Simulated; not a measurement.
# Al₁₂AuN₁₂: geometry relaxation (part 1 of 3)

Al₁₂AuN₁₂ (slab, 25 atoms in the cell), computed with DFT PBE+D3(BJ), scalar-relativistic, plane waves, PAW, spin-polarised.

The structure derives from an entry of the Crystallography Open Database. The input holds or restrains some coordinates. Forces given for the steps count only the free coordinates. It belongs to a series of runs on one base structure; here: Au at the far end of a hop.

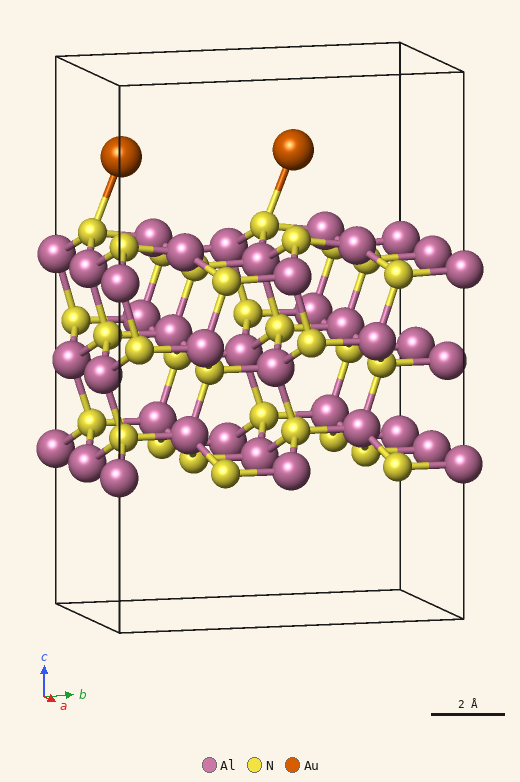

*The structure as given in the input (ball-and-stick view of the 1 × 2 repeat of the cell, with the vacuum cut short, seen slightly off an axis). An atom can appear more than once, as a periodic image.*

**The input**
```yaml
crystal:
  lattice:
    - [6.2188310381, 0.0, 0.0]
    - [0.0, 4.97878456, 0.0]
    - [0.0, 0.0, 25.2832766044]
  atoms:
    - { symbol: Al, position: [0.5, 0.9984424904, 0.3361906027] }
    - { symbol: Al, position: [0.0, 0.9984424904, 0.3361906027] }
    - { symbol: "N", position: [0.5, 0.6165575096, 0.3361906027] }
    - { symbol: "N", position: [0.0, 0.6165575096, 0.3361906027] }
    - { symbol: Al, position: [0.75, 0.4984424904, 0.3716927632] }
    - { symbol: Al, position: [0.25, 0.4984424904, 0.3716927632] }
    - { symbol: "N", position: [0.75, 0.1165575096, 0.3716927632] }
    - { symbol: "N", position: [0.25, 0.1165575096, 0.3716927632] }
    - { symbol: Al, position: [0.75, 0.9984424904, 0.4426970842] }
    - { symbol: Al, position: [0.25, 0.9984424904, 0.4426970842] }
    - { symbol: "N", position: [0.75, 0.6165575096, 0.4426970842] }
    - { symbol: "N", position: [0.25, 0.6165575096, 0.4426970842] }
    - { symbol: Al, position: [0.0, 0.4965493858, 0.4763028423] }
    - { symbol: Al, position: [0.5, 0.4965493858, 0.4763028423] }
    - { symbol: "N", position: [0.0, 0.1161930133, 0.4771841548] }
    - { symbol: "N", position: [0.5, 0.1161930133, 0.4771841548] }
    - { symbol: Al, position: [0.0, 1.0043842864, 0.5518683905] }
    - { symbol: Al, position: [0.5, 1.0043842864, 0.5518683905] }
    - { symbol: "N", position: [0.0, 0.6226538857, 0.5492813063] }
    - { symbol: "N", position: [0.5, 0.6226538857, 0.5492813063] }
    - { symbol: Al, position: [0.25, 0.4727202212, 0.5743980599] }
    - { symbol: Al, position: [0.75, 0.4727202212, 0.5743980599] }
    - { symbol: "N", position: [0.25, 0.1199057879, 0.58287002] }
    - { symbol: "N", position: [0.75, 0.1199057879, 0.58287002] }
    - { symbol: Au, position: [1.2510611259, 0.2869003659, 0.6655830907], spin: 1.0 }
basis:
  ecutwfc: 420
kpoints:
  mp_grid: { grid: [5, 6, 1] }
hamiltonian:
  xc: pbe
  dispersion: d3bj
scf:
  occupations: { method: gaussian, width: 0.05 }
output:
  forces: true
  eigenvalues: true
  populations: true
  write_density: true
  write_potential: true
  elf: true
  volumetric_format: npy
magnetization:
  spin_polarized: true
relax:
  adjacent_minimum: "off"
  f_tol: 0.02
  max_steps: 70
  constraints: [{ sites: [0, 1, 2, 3, 4, 5, 6, 7, 8, 9, 10, 11] }]
efield:
  axis: 3
  dipole_correction: true
  ramp_width: 0.04
```

Machine: 4 threads of Intel Xeon (Sapphire Rapids), 32 GiB of memory available, shared host.

Run as:
```bash
dft run input.yaml --threads 4 --pin off --max-ram 10240MiB --backend cpu --events-out ev --progress --plain --runs-dir out
```

**The program's output**
```
Engine: dft, x86_64-unknown-linux-gnu
Pseudopotentials: kind: paw
Pseudopotential: Al, paw, valence charge 3, recommended cutoff 420 eV (normal), Al.paw
Pseudopotential: N, paw, valence charge 5, recommended cutoff 420 eV (normal), N.paw
Pseudopotential: Au, paw, valence charge 19, recommended cutoff 420 eV (normal), Au.paw
Functional definition: PBE
  parameter kappa = 0.804
  parameter beta = 0.06672455060314922
  exchange = pbe_x(kappa = kappa, mu = beta*pi^2/3)
  correlation = pbe_c(beta = beta)
Crystal: 25 atoms, lattice volume = 782.826 Å³
Basis set: ecut = 420 eV, 15353 PW (Γ), exchange–correlation on 90×72×360 points (8 copies of the dense FFT grid, shifted against one another)
Bands: 83, of which v1, the nominal top of the filled ones, is band 58 counted from 1 (57 counted from 0)
Symmetry: 1 space group operations
k-points: 16 of 30 (time reversal used)
Non-local potential: Al, projectors of the file, l = 0: 2, l = 1: 2, l = 2: 1
Non-local potential: N, projectors of the file, l = 0: 2, l = 1: 2, l = 2: 1
Non-local potential: Au, projectors of the file, l = 0: 3, l = 1: 2, l = 2: 2, l = 3: 1
PAW form: soft (Blöchl's): semilocal exchange-correlation on the pseudo side does not see the compensation charge
PAW one-centre angular grid: Al, 110 points (default); XC on 64 Gauss nodes
PAW one-centre angular grid: N, 110 points (default); XC on 64 Gauss nodes
PAW one-centre angular grid: Au, 590 points (default); XC on 64 Gauss nodes
Initial density: superposition of atomic densities (neutral atoms: chi_scale 0, normalization atom)
Starting moments: Σ|m| = 1 μB on 1 of 25 sites
Initial wavefunctions: pseudopotential atomic-orbital guess
Functional: x = pbe(κ = 0.804, μ = 0.2195149727645171), c = pbe(β = 0.06672455060314922)
SCF iter   1: F=—  HF=-24270.430192 eV  |F-HF|=—  |Δ(HF+E_count)|=         —  Δρ=5.53e-2 (↑5.53e-2 ↓5.33e-2)  dr2=1.33e2  dr2_m=3.67e-1  M=0.377 μB ∫|m|=0.433 μB  β_m=0.30  ethr=3.10e-3  p=-0.000 e·Å  D=-7.39e-7 V/Å  ΔV_dip=0.00 eV  dr2_dipole=2.11e0  V_vac-E_F(+/−)=6.21/6.21 eV  ⟨swp⟩=8.6  Hψ=13603  notcnv=0  defer=256
efield: sawtooth ramp at fractional position 0.9809 (placed from the atoms, in the widest stretch of the axis that holds none; the zero of the levels goes with the place), width 0.0400; the density the first Hamiltonian is built on has a dipole p = -0.000 e·Å; the dipole correction subtracts the counter field D = -7.39e-7 V/Å, which shifts the + side's vacuum level by +0.00 eV against the − side's; the planar-averaged density in the ramp window peaks in size at 1.4e-6 e/Å³
preconditioner: auto → LDOS  [metal: Δε(μ)=0.013 eV  Ē_g=13.066 eV  σ=0.050 eV  W_gap=0.14  n_scr=102 (ndim 8)  ℏωp=13.6 eV  f_vac=0.556  D(μ)=4.80/eV (n_scr^D=14)]
spin=Collinear: LDOS preconditioning applied to the charge; magnetization (m = ρ↑ − ρ↓) channel mixes plain (no charge-response kernel on spin).
SCF iter   2: F=—  HF=-24245.460735 eV  |F-HF|=—  |Δ(HF+E_count)|=    2.50e1  Δρ=2.86e-2 (↑2.86e-2 ↓2.67e-2)  dr2=4.49e1  dr2_m=1.96e-1  M=0.391 μB ∫|m|=0.444 μB  β_m=0.30  ethr=3.10e-3  p=-0.043 e·Å  D=-9.84e-3 V/Å  ΔV_dip=0.25 eV  dr2_dipole=8.28e-1  V_vac-E_F(+/−)=5.85/5.60 eV  ⟨swp⟩=3.9  Hψ=6666  notcnv=0  defer=633  κ⁻¹=1.0e0(r=1)
preconditioner: auto → Resta (q_TF=auto, 1.982 Å⁻¹)  ε∞=2.2  [insulator: Δε(μ)=0.053 eV  Ē_g=12.326 eV  σ=0.050 eV  W_gap=0.53  n_scr=102 (ndim 8)  ℏωp=13.7 eV  f_vac=0.558  D(μ)=3.28/eV (n_scr^D=6)  ε∞_Penn≈2.2  vacuum switching on, ρ_ref=1.1e-2 e/Å³]
spin=Collinear: Resta preconditioning applied to the charge; magnetization (m = ρ↑ − ρ↓) channel mixes plain (no charge-response kernel on spin).
SCF iter   3: F=—  HF=-24235.281684 eV  |F-HF|=—  |Δ(HF+E_count)|=    1.02e1  Δρ=1.18e-2 (↑1.13e-2 ↓1.18e-2)  dr2=3.37e0  dr2_m=1.42e-1  M=0.771 μB ∫|m|=0.774 μB  β_m=0.30  ethr=3.10e-3  p=0.136 e·Å  D=3.14e-2 V/Å  ΔV_dip=-0.79 eV  dr2_dipole=2.19e-1  V_vac-E_F(+/−)=4.74/5.53 eV  ⟨swp⟩=4.2  Hψ=5355  notcnv=0  defer=648  κ⁻¹=9.3e-2(r=2)
SCF iter   4: F=—  HF=-24234.668668 eV  |F-HF|=—  |Δ(HF+E_count)|=   6.13e-1  Δρ=7.42e-3 (↑7.17e-3 ↓7.42e-3)  dr2=1.04e0  dr2_m=8.51e-2  M=0.914 μB ∫|m|=0.919 μB  β_m=0.30  ethr=2.93e-3  p=-0.102 e·Å  D=-2.35e-2 V/Å  ΔV_dip=0.59 eV  dr2_dipole=1.11e-3  V_vac-E_F(+/−)=4.78/4.19 eV  ⟨swp⟩=2.1  Hψ=3219  notcnv=0  defer=664  κ⁻¹=1.6e-2(r=3)
SCF iter   5: F=—  HF=-24234.537756 eV  |F-HF|=—  |Δ(HF+E_count)|=   1.31e-1  Δρ=4.14e-3 (↑4.06e-3 ↓4.14e-3)  dr2=2.36e-1  dr2_m=5.10e-2  M=0.941 μB ∫|m|=0.952 μB  β_m=0.30  ethr=9.07e-4  p=-0.173 e·Å  D=-3.99e-2 V/Å  ΔV_dip=1.01 eV  dr2_dipole=3.86e-3  V_vac-E_F(+/−)=4.82/3.81 eV  ⟨swp⟩=2.3  Hψ=3630  notcnv=0  defer=670  κ⁻¹=1.6e-3(r=4)
SCF iter   6: F=—  HF=-24234.562146 eV  |F-HF|=—  |Δ(HF+E_count)|=   2.44e-2  Δρ=2.39e-3 (↑2.34e-3 ↓2.39e-3)  dr2=3.52e-2  dr2_m=3.41e-2  M=0.999 μB ∫|m|=1.014 μB  β_m=1.20  ethr=2.05e-4  p=-0.153 e·Å  D=-3.54e-2 V/Å  ΔV_dip=0.90 eV  dr2_dipole=7.13e-3  V_vac-E_F(+/−)=4.79/3.90 eV  ⟨swp⟩=3.4  Hψ=3830  notcnv=0  defer=670
Mixer restart at iter 6: flushing history
spin-set hold released at iteration 6 (site moments contracting): the magnetisation degrees of freedom join the quasi-Newton model from the next iteration; the mixer history was flushed
SCF iter   7: F=—  HF=-24234.595569 eV  |F-HF|=—  |Δ(HF+E_count)|=   3.34e-2  Δρ=7.30e-4 (↑6.90e-4 ↓7.30e-4)  dr2=1.43e-2  dr2_m=2.15e-4  M=1.000 μB ∫|m|=1.050 μB  β_m=0.32  ethr=3.06e-5  p=-0.191 e·Å  D=-4.41e-2 V/Å  ΔV_dip=1.11 eV  dr2_dipole=7.62e-4  V_vac-E_F(+/−)=4.89/3.77 eV  ⟨swp⟩=3.0  Hψ=5108  notcnv=0  defer=673
density mixer auto → msr1: gapped (density of states about μ 0.20 of a free-electron gas's, 102 screened modes)
SCF iter   8: F=—  HF=-24234.599616 eV  |F-HF|=—  |Δ(HF+E_count)|=   4.05e-3  Δρ=5.73e-4 (↑5.35e-4 ↓5.73e-4)  dr2=6.30e-3  dr2_m=6.51e-4  M=1.000 μB ∫|m|=1.055 μB  β_m=0.66  ethr=1.24e-5  p=-0.207 e·Å  D=-4.78e-2 V/Å  ΔV_dip=1.21 eV  dr2_dipole=3.59e-5  V_vac-E_F(+/−)=4.93/3.73 eV  ⟨swp⟩=2.0  Hψ=2219  notcnv=0  defer=673
SCF iter   9: F=—  HF=-24234.607312 eV  |F-HF|=—  |Δ(HF+E_count)|=   7.70e-3  Δρ=1.45e-4 (↑1.26e-4 ↓1.45e-4)  dr2=8.26e-4  dr2_m=1.43e-5  M=1.000 μB ∫|m|=1.054 μB  β_m=0.61  ethr=5.48e-6  p=-0.208 e·Å  D=-4.80e-2 V/Å  ΔV_dip=1.21 eV  dr2_dipole=1.81e-4  V_vac-E_F(+/−)=4.91/3.69 eV  ⟨swp⟩=2.0  Hψ=3918  notcnv=0  defer=673
SCF iter  10: F=—  HF=-24234.607412 eV  |F-HF|=—  |Δ(HF+E_count)|=   9.96e-5  Δρ=5.54e-5 (↑5.54e-5 ↓3.91e-5)  dr2=9.24e-5  dr2_m=1.84e-6  M=1.000 μB ∫|m|=1.054 μB  β_m=0.60  ethr=7.19e-7  p=-0.217 e·Å  D=-5.02e-2 V/Å  ΔV_dip=1.27 eV  dr2_dipole=5.34e-6  V_vac-E_F(+/−)=4.94/3.67 eV  ⟨swp⟩=2.5  Hψ=3652  notcnv=0  defer=673
SCF iter  11: F=—  HF=-24234.607432 eV  |F-HF|=—  |Δ(HF+E_count)|=   2.06e-5  Δρ=2.71e-5 (↑1.91e-5 ↓2.71e-5)  dr2=1.78e-5  dr2_m=6.47e-7  M=1.000 μB ∫|m|=1.055 μB  β_m=0.58  ethr=8.04e-8  p=-0.217 e·Å  D=-5.01e-2 V/Å  ΔV_dip=1.27 eV  dr2_dipole=2.70e-7  V_vac-E_F(+/−)=4.93/3.67 eV  ⟨swp⟩=2.0  Hψ=3716  notcnv=0  defer=673
iter 12 did not close the SCF: its close was put off for a magnetic moment that had not settled (scf_convergence_deferred on its scf_iter line)
SCF iter  12: F=-24234.607439 eV  HF=-24234.607438 eV  |F-HF|=1.62e-6  |Δ(HF+E_count)|=   5.40e-6  Δρ=7.04e-6 (↑6.37e-6 ↓7.04e-6)  dr2=9.33e-7  dr2_m=1.35e-7  M=1.000 μB ∫|m|=1.055 μB  β_m=0.66  ethr=8.70e-9  p=-0.217 e·Å  D=-5.01e-2 V/Å  ΔV_dip=1.27 eV  dr2_dipole=1.86e-8  V_vac-E_F(+/−)=4.93/3.67 eV  ⟨swp⟩=39.3  Hψ=37905  notcnv=0
SCF iter  13: F=-24234.607440 eV  HF=-24234.607440 eV  |F-HF|=9.04e-8  |Δ(HF+E_count)|=   1.89e-6  Δρ=3.00e-6 (↑2.78e-6 ↓3.00e-6)  dr2=3.02e-7  dr2_m=1.15e-8  M=1.000 μB ∫|m|=1.055 μB  ethr=8.11e-10  p=-0.217 e·Å  D=-5.02e-2 V/Å  ΔV_dip=1.27 eV  dr2_dipole=3.43e-9  V_vac-E_F(+/−)=4.93/3.67 eV  ⟨swp⟩=16.1  Hψ=22463  notcnv=0
SCF 1 converged in 13 iterations: F = -24234.607440 eV  dr2 = 3.02e-7
  greatest PAW one-centre occupation: 1.000 electrons in one spin orbital (limit 2), on the Au atom at site 24 (counted from 0), in its partial waves of l = 0
relax step   1: F+E_penalty+E_count = -24234.60743963 eV  Δ(F+E_penalty+E_count) = +0.000e0 eV  max|allowed force component| = 1.609e0 eV/Å  Δτ_max = 0.0000 Å  (13 SCF iters, dr2 threshold 1.00e-5 eV, accepted)
Initial density: handed on by an earlier stage of this run
Starting moments: Σ|m| = 1 μB on 1 of 25 sites; this step starts from the density that it was given
Initial wavefunctions: those handed on with the density
iter 1 solved again at ethr=4.90e-5 eV; its pass at ethr=3.10e-3 eV (dr2=5.64e-2 eV) is discarded
SCF iter   1: F=—  HF=-24234.778648 eV  |F-HF|=—  |Δ(HF+E_count)|=         —  Δρ=1.52e-3 (↑1.07e-3 ↓1.52e-3)  dr2=5.88e-2  dr2_m=3.22e-3  M=1.000 μB ∫|m|=1.056 μB  β_m=1.20  ethr=4.90e-5  p=-0.217 e·Å  D=-5.02e-2 V/Å  ΔV_dip=1.27 eV  dr2_dipole=7.14e-3  V_vac-E_F(+/−)=4.98/3.72 eV  ⟨swp⟩=1.9  Hψ=9447  notcnv=0  defer=654
efield: sawtooth ramp at fractional position 0.9809 (handed on by an earlier solve), width 0.0400; the density the first Hamiltonian is built on has a dipole p = -0.217 e·Å; the dipole correction subtracts the counter field D = -5.02e-2 V/Å, which shifts the + side's vacuum level by +1.27 eV against the − side's; the planar-averaged density in the ramp window peaks in size at 1.5e-6 e/Å³
preconditioner: auto → Resta (q_TF=auto, 1.982 Å⁻¹)  ε∞=2.5  [insulator: Δε(μ)=0.322 eV  Ē_g=11.055 eV  σ=0.050 eV  W_gap=1.00  n_scr=102 (ndim 8)  ℏωp=13.7 eV  f_vac=0.570  D(μ)=0.00/eV (n_scr^D=0)  ε∞_Penn≈2.5  vacuum switching on, ρ_ref=8.9e-3 e/Å³]
spin=Collinear: Resta preconditioning applied to the charge; magnetization (m = ρ↑ − ρ↓) channel mixes plain (no charge-response kernel on spin).
SCF iter   2: F=—  HF=-24234.769673 eV  |F-HF|=—  |Δ(HF+E_count)|=   8.97e-3  Δρ=6.54e-4 (↑6.39e-4 ↓6.54e-4)  dr2=1.21e-2  dr2_m=1.11e-4  M=1.000 μB ∫|m|=1.061 μB  β_m=1.20  ethr=4.90e-5  p=-0.182 e·Å  D=-4.22e-2 V/Å  ΔV_dip=1.07 eV  dr2_dipole=2.68e-4  V_vac-E_F(+/−)=4.89/3.83 eV  ⟨swp⟩=2.0  Hψ=3602  notcnv=0  defer=654  κ⁻¹=1.0e0(r=1)
density mixer auto → broyden: gapped, where msr1 would fit the directions that read negative (density of states about μ 0.19 of a free-electron gas's, 102 screened modes)
SCF iter   3: F=—  HF=-24234.767851 eV  |F-HF|=—  |Δ(HF+E_count)|=   1.82e-3  Δρ=3.60e-4 (↑3.44e-4 ↓3.60e-4)  dr2=3.09e-3  dr2_m=1.32e-5  M=1.000 μB ∫|m|=1.063 μB  β_m=1.20  ethr=1.05e-5  p=-0.173 e·Å  D=-4.00e-2 V/Å  ΔV_dip=1.01 eV  dr2_dipole=3.84e-7  V_vac-E_F(+/−)=4.86/3.85 eV  ⟨swp⟩=2.0  Hψ=3332  notcnv=0  defer=658  κ⁻¹=5.1e-2(r=2)
SCF iter   4: F=—  HF=-24234.767867 eV  |F-HF|=—  |Δ(HF+E_count)|=   1.61e-5  Δρ=1.52e-4 (↑1.52e-4 ↓1.46e-4)  dr2=5.09e-4  dr2_m=9.09e-6  M=1.000 μB ∫|m|=1.063 μB  β_m=1.20  ethr=2.69e-6  p=-0.172 e·Å  D=-3.97e-2 V/Å  ΔV_dip=1.00 eV  dr2_dipole=1.12e-8  V_vac-E_F(+/−)=4.84/3.84 eV  ⟨swp⟩=2.0  Hψ=3785  notcnv=0  defer=661  κ⁻¹=1.0e-2(r=3)
SCF iter   5: F=—  HF=-24234.768020 eV  |F-HF|=—  |Δ(HF+E_count)|=   1.52e-4  Δρ=6.83e-5 (↑6.83e-5 ↓6.71e-5)  dr2=1.23e-4  dr2_m=1.10e-6  M=1.000 μB ∫|m|=1.063 μB  β_m=1.20  ethr=4.42e-7  p=-0.172 e·Å  D=-3.97e-2 V/Å  ΔV_dip=1.00 eV  dr2_dipole=1.48e-7  V_vac-E_F(+/−)=4.84/3.84 eV  ⟨swp⟩=2.0  Hψ=3651  notcnv=0  defer=666  κ⁻¹=2.3e-3(r=4)
SCF iter   6: F=-24234.768082 eV  HF=-24234.768073 eV  |F-HF|=8.65e-6  |Δ(HF+E_count)|=   5.33e-5  Δρ=2.74e-5 (↑2.68e-5 ↓2.74e-5)  dr2=2.36e-5  dr2_m=1.25e-7  M=1.000 μB ∫|m|=1.064 μB  ethr=8.70e-8  p=-0.172 e·Å  D=-3.96e-2 V/Å  ΔV_dip=1.00 eV  dr2_dipole=8.03e-8  V_vac-E_F(+/−)=4.84/3.84 eV  ⟨swp⟩=27.3  Hψ=30397  notcnv=0
SCF 2 converged in 6 iterations: F = -24234.768082 eV  dr2 = 2.36e-5
[... from here on the iterations of each SCF are left out, up to the last one ...]
relax step   2: F+E_penalty+E_count = -24234.76808152 eV  Δ(F+E_penalty+E_count) = -1.606e-1 eV  max|allowed force component| = 7.917e-1 eV/Å  Δτ_max = 0.0927 Å  (6 SCF iters, dr2 threshold 1.00e-4 eV, accepted)
efield: sawtooth ramp at fractional position 0.9809 (handed on by an earlier solve), width 0.0400; the density the first Hamiltonian is built on has a dipole p = -0.172 e·Å; the dipole correction subtracts the counter field D = -3.96e-2 V/Å, which shifts the + side's vacuum level by +1.00 eV against the − side's; the planar-averaged density in the ramp window peaks in size at 1.4e-6 e/Å³
preconditioner: auto → Resta (q_TF=auto, 1.982 Å⁻¹)  ε∞=2.5  [insulator: Δε(μ)=0.464 eV  Ē_g=11.034 eV  σ=0.050 eV  W_gap=1.00  n_scr=102 (ndim 8)  ℏωp=13.7 eV  f_vac=0.570  D(μ)=0.00/eV (n_scr^D=0)  ε∞_Penn≈2.5  vacuum switching on, ρ_ref=8.8e-3 e/Å³]
spin=Collinear: Resta preconditioning applied to the charge; magnetization (m = ρ↑ − ρ↓) channel mixes plain (no charge-response kernel on spin).
density mixer auto → broyden: gapped, where msr1 would fit the directions that read negative (density of states about μ 0.18 of a free-electron gas's, 102 screened modes)
SCF 3 converged in 6 iterations: F = -24234.807705 eV  dr2 = 1.40e-5
```

Run time: the PBE+D3(BJ) relaxation behind this (25 atoms in its input) needed 4.7 min of wall time on 4 threads of Intel Xeon Platinum 8488C (Sapphire Rapids). The machine was shared with other jobs. The program was a development build.
